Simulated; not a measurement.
# CaHg: phonon dispersion

CaHg in the cubic space group Pm3̄m, with a = 3.718 Å. Frequencies computed with PBEsol from force constants that density-functional perturbation theory gave on 4 × 4 × 4 wavevectors (a plane-wave cutoff of 420 eV and 12 × 12 × 12 k-points), at the computed lattice constants. The density of states is smoothed a little.

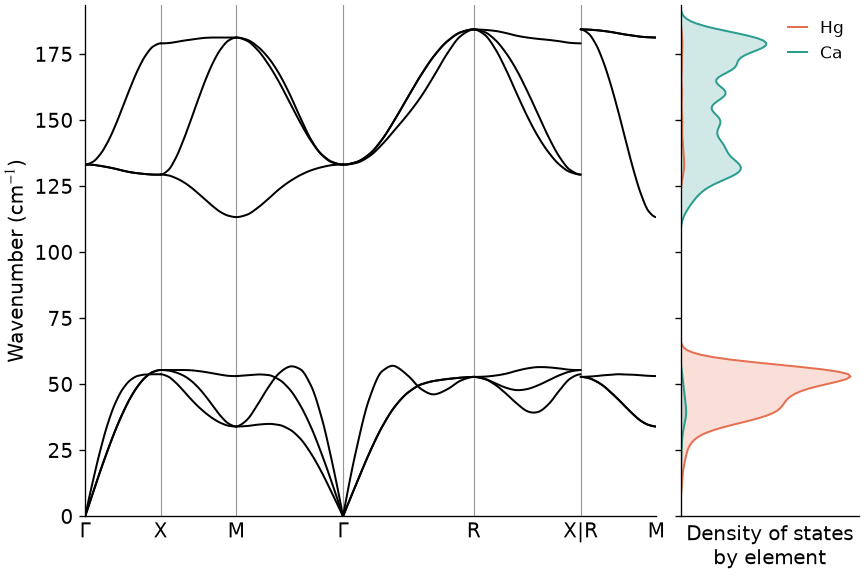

The top of the dispersion is 184 cm⁻¹, reached at R. Between 56.8 and 113 cm⁻¹ there are no modes; this gap parts the acoustic from the optical branches. Under the gap Hg carries about 95 % of the kinetic energy, over it Ca carries about 95 %. Half of the modes lie below 57.0 cm⁻¹, and the density of states is highest near 53.0 cm⁻¹. The slopes of the acoustic branches next to Γ give speeds of sound towards X of 1.9 km/s for the two transverse waves and 2.9 km/s for the longitudinal one. With these modes the heat capacity at 300 K is 97 % of the Dulong–Petit value. The zero-point energy comes to 18.8 meV per atom.

| point | frequencies (cm⁻¹) |
| --- | --- |
| Γ | 0.0 (3×), 133 (3×) |
| X | 53.8, 55.4 (2×), 129 (2×), 179 |
| M | 34.0 (2×), 53.1, 113, 181 (2×) |
| R | 52.8 (3×), 184 (3×) |

Whether CaHg takes this structure at room conditions isn't tested here.

Run time: 12 min on 4 threads of Arm Neoverse N1, shared host (DFPT phonons, PBEsol, CaHg, 2 atoms, k-mesh 12×12×12, cutoff 420 eV, q-mesh 4×4×4).
